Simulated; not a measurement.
# V_C in SiC (F-43m), charge −2, part 2 of 2

How does the lattice of SiC (F-43m) respond to V_C at charge −2, and which states lie at the filling edge? The model is a cell of 64 host atoms with 1 C taken out.

Plane-wave PAW DFT, r2SCAN; relaxation and single points of a defect supercell at fixed charge in a uniform background.

So far: The structure; Relaxation, r2SCAN.

## Step 2: Relaxation, r2SCAN (continued)

Level of this step: plane-wave PAW DFT, r2SCAN; relaxation of all atoms of a defect supercell at fixed charge in a uniform background; PAW set soft_1.

The steps of the relaxation:

```
step  energy less that of the first step (eV)  largest force component (eV/Å)
   1                                   0.0000                          2.3386
   2                                  -1.6384                          1.1443
   3                                  -2.4630                          0.3663
   4                                  -2.5661                          0.3888
   5                                  -2.6293                          0.3877
   6                                  -2.6773                          0.8994
   7                                  -2.7676                          0.5611
   8                                  -2.8778                          0.2847
   9                                  -2.8919                          0.1540
  10                                  -2.8967                          0.0326
  11                                  -2.8970                          0.0215
  12                                  -2.8958                          0.0937
  13                                  -2.8971                          0.0054
```

Relaxation step 12 was tried and not accepted.

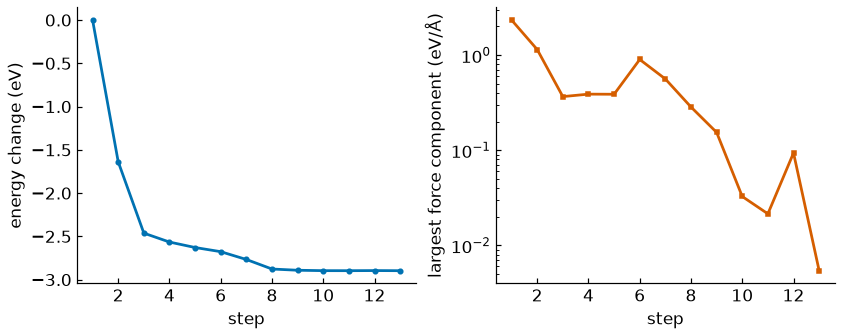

Energy and largest force along the relaxation.

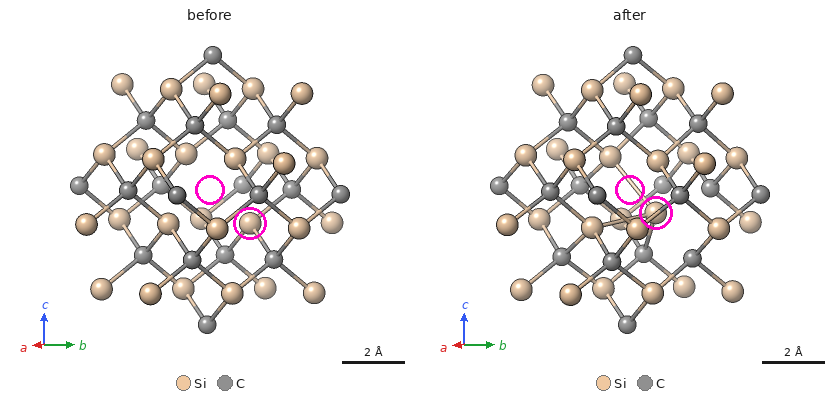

Before and after: the atoms that start within 5 Å of the centre. Si18, which moves most, is ringed if it is among them. A ring with no atom in it marks the empty centre.

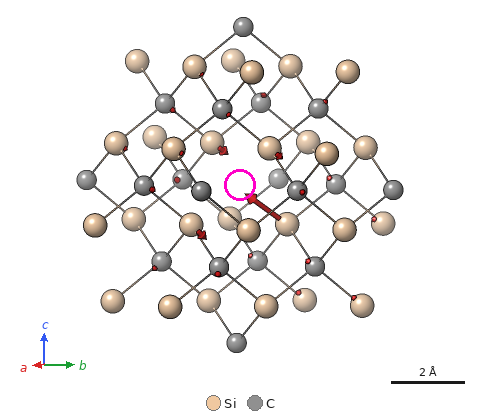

Displacements in the relaxation from the typed sites near the centre, exaggerated, the mean shift taken out; the longest in the cell stands for 0.63 Å. A ring marks the centre wherever it is empty.

The atoms that moved most (Å, from the sites as typed, ahead of the random displacement, the mean shift of all atoms taken out):

```
atom      dx      dy      dz  length
Si18   0.343   0.342   0.406   0.632
Si11  -0.117  -0.094  -0.104   0.182
Si33  -0.094  -0.117  -0.104   0.182
Si56  -0.070  -0.070  -0.074   0.123
 C36  -0.052  -0.032  -0.057   0.083
 C14  -0.032  -0.052  -0.057   0.083
 C37   0.055  -0.050  -0.007   0.075
 C13  -0.050   0.055  -0.007   0.075
```

The largest force component ends at 0.0054 eV/Å, within the tolerance of 0.02 eV/Å. The energy fell by 2.90 eV, counted from the randomly displaced start.

Neighbours of the ideal centre at the end:

```
atom  distance (Å)
Si18         1.256
Si11         1.842
Si56         1.850
Si33         1.856
 C14         3.002
 C36         3.010
 C20         3.018
 C22         3.027
 C45         3.035
  C6         3.035
```

Among the atoms that came to bonding distance: Si11–Si18 2.45 Å (from 3.08); Si33–Si18 2.45 Å (from 3.08); Si56–Si18 2.54 Å (from 3.08).

## Step 3: Single point on the relaxed structure

The relaxed structure is kept and the sampling changed to a 2×2×2 shifted mesh. This run also reports how far each state near the gap is spread.

The sampling is now a 2×2×2 shifted mesh.

Input file qm2.point/input.yaml:

```yaml
crystal:
  checkpoint: "../qm2.relax.run"
  host: checkpoint
total_charge: -2
basis:
  ecutwfc: 500
  xc_grid: 2
hamiltonian:
  xc: r2scan
  pseudopotentials: { kind: paw, paw: { folder: soft_1 } }
kpoints:
  mp_grid: { grid: [2, 2, 2], shift: [0.5, 0.5, 0.5] }
scf:
  occupations: { method: fermi_dirac, width: 0.01 }
  max_iter: 80
output:
  forces: true
  eigenvalues: true
  charged_corrections:
    epsilon: 7.06
    static_epsilon: 10.43
    defect_position: [0.375, 0.375, 0.375]
  eigenstates: { localisation: true }
  populations: true
  band_densities: [{ bands: [v1, v1] }, { bands: [c1, c1] }]
  write_density: true
  write_potential: true
  volumetric_format: npy
  elf: true
checkpoint:
  read: "../qm2.relax.run"
  write: "../qm2.point.run"
  compress: false
  write_wavefunctions: false
  write_every: 100000
```

Run with:

```bash
> dft run input.yaml --threads 8 --pin off --max-ram 15073MiB --backend cpu --events-out ev --progress --plain --runs-dir out
```

Numbers of over 12 decimals in the logs are rounded to 6 here.

The log of the run:

```text
[...]
crystal.checkpoint: the structure is that of <dir>, a `relax` run, at its step 13: its result, under r2scan at a charge of -2 e; 63 atoms read, 0 with a starting moment; crystal.structure_sha256 for this input is
[...]
Crystal: 63 atoms, lattice volume = 661.501 Å³
Basis set: ecut = 500 eV, 16831 PW (Γ), exchange–correlation on 128×128×128 points (8 copies of the dense FFT grid, shifted against one another)
Bands: 190, of which v1, the nominal top of the filled ones, is band 127 counted from 1 (126 counted from 0)
Symmetry: 1 space group operations
[...]
k-points: 4 of 8 (time reversal used)
[...]
SCF iter   7: F=-28243.338869 eV  HF=-28243.338869 eV  |F-HF|=4.15e-10  |Δ(HF+E_count)|=   1.37e-8  Δρ=8.25e-7  dr2=4.86e-9  dr2_τ=4.18e-10  ethr=3.94e-11  ⟨swp⟩=9.0  Hψ=4140  notcnv=0
SCF 1 converged in 7 iterations: F = -28243.338869 eV  dr2 = 4.86e-9
[...]
SCF converged after 7 iterations
Free energy (F): -28243.338869 eV
[...]
Internal energy: -28243.338869 eV  (E = F + TS)
E sigma→0 (E₀):  -28243.338869 eV
Fermi energy:    11.276229 eV
[...]
--- Forces (eV/Å), atoms counted from 1 ---
  atom   1  Si    -0.04857305    -0.04893143     0.02964546
  atom   2  Si    -0.08703031    -0.03019542     0.08828965
  [... 3 atoms left out ...]
  atom   6  C      0.08236052     0.08160892     0.13754842
  [... 4 atoms left out ...]
  atom  11  Si     0.04492878     0.00178952     0.19336778
  [... 2 atoms left out ...]
  atom  14  C      0.02533697    -0.01548237    -0.04984020
  [... 3 atoms left out ...]
  atom  18  Si     0.15747097     0.15911855    -0.25254327
  [... 1 atom left out ...]
  atom  20  C     -0.00816696    -0.02880622     0.00407425
  [... 1 atom left out ...]
  atom  22  C     -0.02891397    -0.01089695     0.00213810
  [... 10 atoms left out ...]
  atom  33  Si     0.00166595     0.04552829     0.19131508
  [... 2 atoms left out ...]
  atom  36  C     -0.01570158     0.02674151    -0.04956497
  [... 8 atoms left out ...]
  atom  45  C      0.02133276     0.02163209     0.01358524
  [... 10 atoms left out ...]
  atom  56  Si    -0.19837261    -0.20043928    -0.27246401
  [... 7 atoms left out ...]
  max |Σ_I F_I| component: 5.10e-3 eV/Å
--- Charged-cell corrections in eV (Makov–Payne, q = -2.000 e, ε = 7.060 of the electrons, 10.430 with the ions) ---
[...]
E_corr1          = +1.328327  (monopole, q²α_M/2εL)
  F Makov-Payne    = n/a  (the rows are of the electrons' constant alone; dft place-levels tells what screens the charge)
[...]
--- Band table (eV) ---
[...]
[... further k-points left out ...]
--- Löwdin populations: 63 sites ---
  site symbol       q [e]
     0     Si      2.9710
     1     Si      2.9676
  [... 3 atoms left out ...]
     5      C      4.9866
  [... 4 atoms left out ...]
    10     Si      3.3751
  [... 2 atoms left out ...]
    13      C      4.9433
  [... 3 atoms left out ...]
    17     Si      3.4966
  [... 1 atom left out ...]
    19      C      4.9772
  [... 1 atom left out ...]
    21      C      4.9771
  [... 10 atoms left out ...]
    32     Si      3.3750
  [... 2 atoms left out ...]
    35      C      4.9433
  [... 8 atoms left out ...]
    44      C      4.9511
  [... 10 atoms left out ...]
    55     Si      3.4201
  [... 7 atoms left out ...]
  spilling = 0.010655 (of n_electrons = 254.000000)
--- Band densities, each state counted as filled ---
  window                                       electrons  max residual (eV)  cut levels
  bands: [v1, v1]                               2.000000             3.3e-9           0
  bands: [c1, c1]                               2.000000             2.1e-4           0
```

Run time: 56 s. Hardware: 8 threads of Arm Neoverse N1, shared host; peak memory 3.1 GiB.

Under r2SCAN at a 2×2×2 shifted mesh the largest force component on this structure is 0.27 eV/Å, so it isn't at rest in these settings.

From eigenstates.tsv, first k-point; energies on the run's zero. The participation number counts the atoms that a state is spread over, of 63; bands count from 0.

```
spin  band  energy (eV)  occupation  participation  largest share on  share
both   121        8.519        2.00           40.3               C63   0.06
both   122        8.755        2.00           36.6               C20   0.06
both   123        8.935        2.00           41.5               C23   0.05
both   124        8.946        2.00           35.7               C22   0.05
both   125       10.456        2.00           10.9              Si56   0.23
both   126       10.745        2.00           12.7              Si11   0.14
both   127       11.838        0.00           57.9              Si56   0.04
both   128       11.880        0.00           57.3              Si11   0.04
both   129       12.029        0.00           59.2               Si1   0.03
both   130       12.536        0.00           19.6              Si18   0.13
both   131       13.203        0.00           57.9              Si33   0.02
```

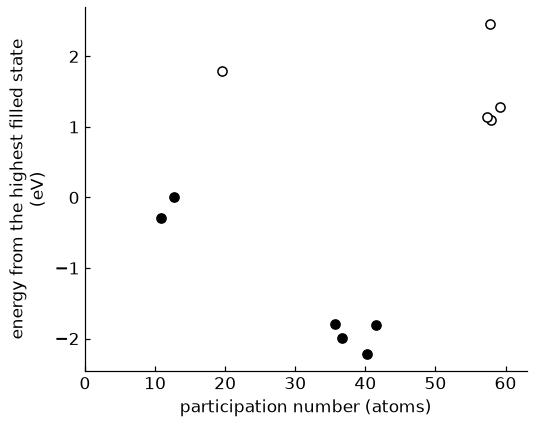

States next to the filling edge at the first k-point: energy against spread. Filled marks are occupied, open marks empty.

Under r2SCAN at the first k-point of a 2×2×2 shifted mesh, the highest filled state is spread over 13 of 63 atoms, and the lowest empty one, 1.09 eV above it, is spread over 58 of 63 atoms.

Löwdin populations of the atoms near the centre, and their excess over far atoms of the same element, which can also hold differences between inequivalent host sites (the log counts sites from 0):

```
atom  distance from the centre (Å)  electrons  excess
Si18                          1.26      3.497   0.524
Si11                          1.84      3.375   0.403
Si56                          1.85      3.420   0.448
Si33                          1.86      3.375   0.403
 C14                          3.00      4.943  -0.044
 C36                          3.01      4.943  -0.044
 C20                          3.02      4.977  -0.010
 C22                          3.03      4.977  -0.010
```

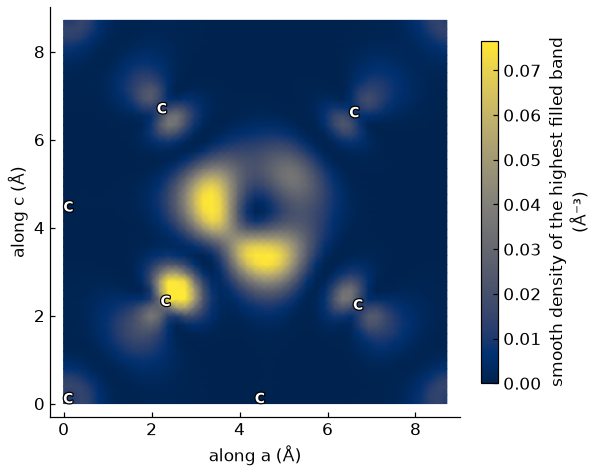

Smooth density of the highest filled band in the ac plane at fractional y = 0.375, through the centre, with atoms of C within 0.45 Å of it.

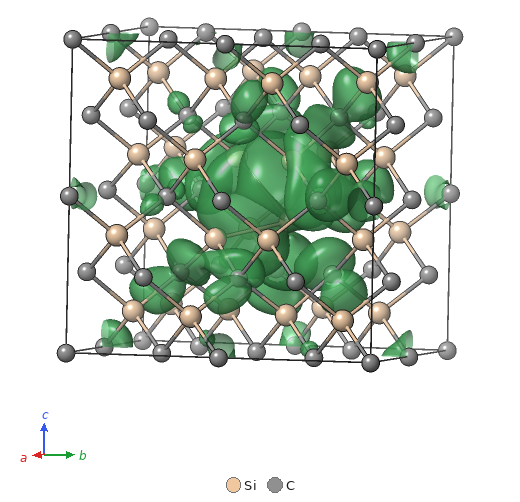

Surface of smooth density of the highest filled band = 0.0075 Å⁻³, which holds about 70 % of the integral of its size. Bonds to atoms that aren't drawn are left out.

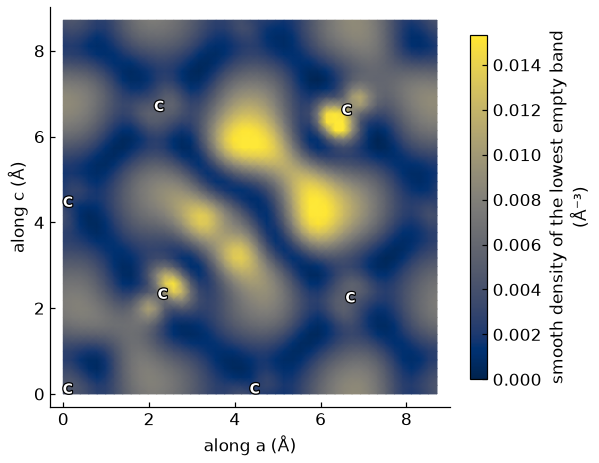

Smooth density of the lowest empty band in the ac plane at fractional y = 0.375, through the centre, with atoms of C within 0.45 Å of it.

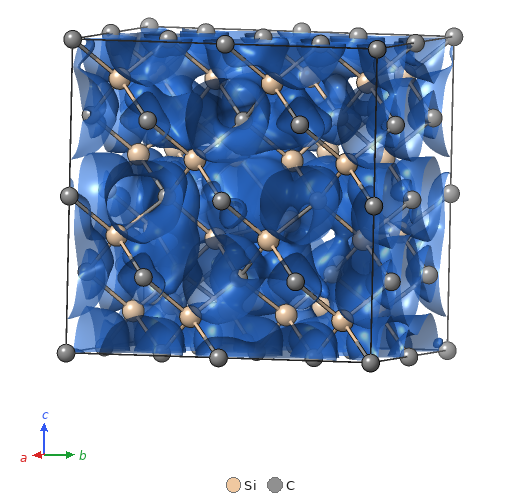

Surface of smooth density of the lowest empty band = 0.0029 Å⁻³, which holds about 70 % of the integral of its size. Bonds to atoms that aren't drawn are left out.

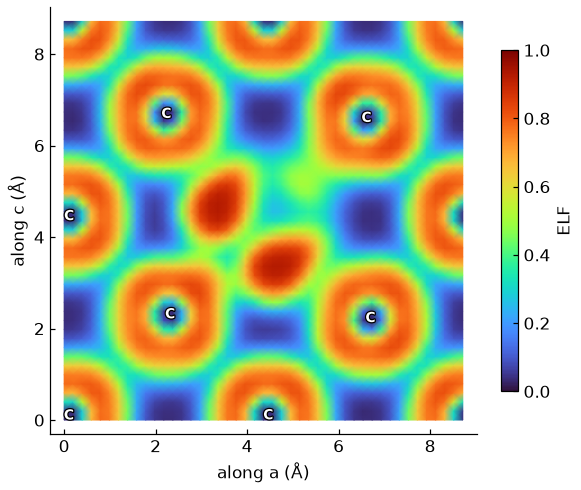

ELF in the ac plane at fractional y = 0.375, through the centre, with atoms of C within 0.45 Å of it. It is the smooth field of the valence electrons, not physical close to the nuclei.

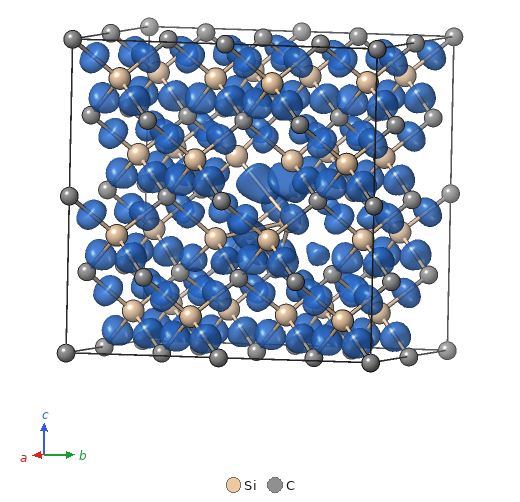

Surface of ELF = 0.85. Bonds to atoms that aren't drawn are left out.

From the caveats of place-levels on the r2SCAN run of this state at a 2×2×2 shifted mesh, each cut to its opening words:

- charge −2: it parts from the run at its places by a charge that spreads by about 1.7 Å along one vector (1.5 Å or more is wide), by its potential at epsilon 7.06, taken [...]
- charge −2: a band-filling correction moves a carrier to the host's band edge, which changes its energy by -0.467 eV

## Step 4: Results

```yaml
charge: −2
total_moment: none, the run has no spin polarisation
energy_gained_in_the_first_finished_relaxation_of_this_state_as_set_up: 2.90 eV, from the randomly displaced start
largest_displacement_from_the_ideal_sites: 0.63 Å
atoms_nearest_to_the_centre: Si 1.26, Si 1.84, Si 1.85, Si 1.86, C 3.00, C 3.01, C 3.02, C 3.03, C 3.03, C 3.03 Å
highest_filled_state_at_the_first_k_point: spread over 13 of 63 atoms
lowest_empty_state_at_the_first_k_point: 1.09 eV above it, spread over 58 of 63 atoms
```

**Reading.** At charge −2 the cell relaxes by 2.90 eV from its start (a figure that depends in part on that start) in its first finished relaxation; after the last one (r2SCAN) atoms stand up to 0.63 Å from the ideal sites; at the first k-point the highest filled state is spread over 13 of 63 atoms and the lowest empty one lies 1.09 eV above it. place-levels (r2SCAN) holds charge −2 at 0 μB, and puts (−1/−2) at 2.28 eV (with band filling) above the valence top, with a gap of 1.69 eV. The energy fell by 2.897 eV from the randomly displaced start; against the sites as typed, Si18 ends farthest off, by 0.63 Å, once the mean shift is taken out. Against a neutral run at the same places, place-levels reads the difference in charge as wide (1.71 Å where it is widest against the cell, wide from 1.51 Å); the carrier so read can be that of either run. Under r2SCAN at a 2×2×2 shifted mesh, the place-levels run that reads this state adds a band-filling term of -0.47 eV, which it does where it finds carriers beyond a band edge of the host. Keep in mind: the images are only 8.7 Å apart; r2SCAN makes the gap too small and tends to spread out bound carriers; force components of up to 0.27 eV/Å remain in a run at the final settings.

[Logs are printed without paths, hosts, clocks, repeated set-up lines and the standing remarks that a program may print on its own settings, such as how far it seeks lower states.]

[Hosts, paths, dates, database ids (printed as entryN), source tags and the programs' standing remarks are cut or masked in the printed files.]

[A defect's name tells the site on which it was built; relaxed atoms can leave that site.]

[For some hosts the program warned that the k-mesh of the response run may be too coarse for force constants and the static dielectric constant; such warnings are not shown here.]
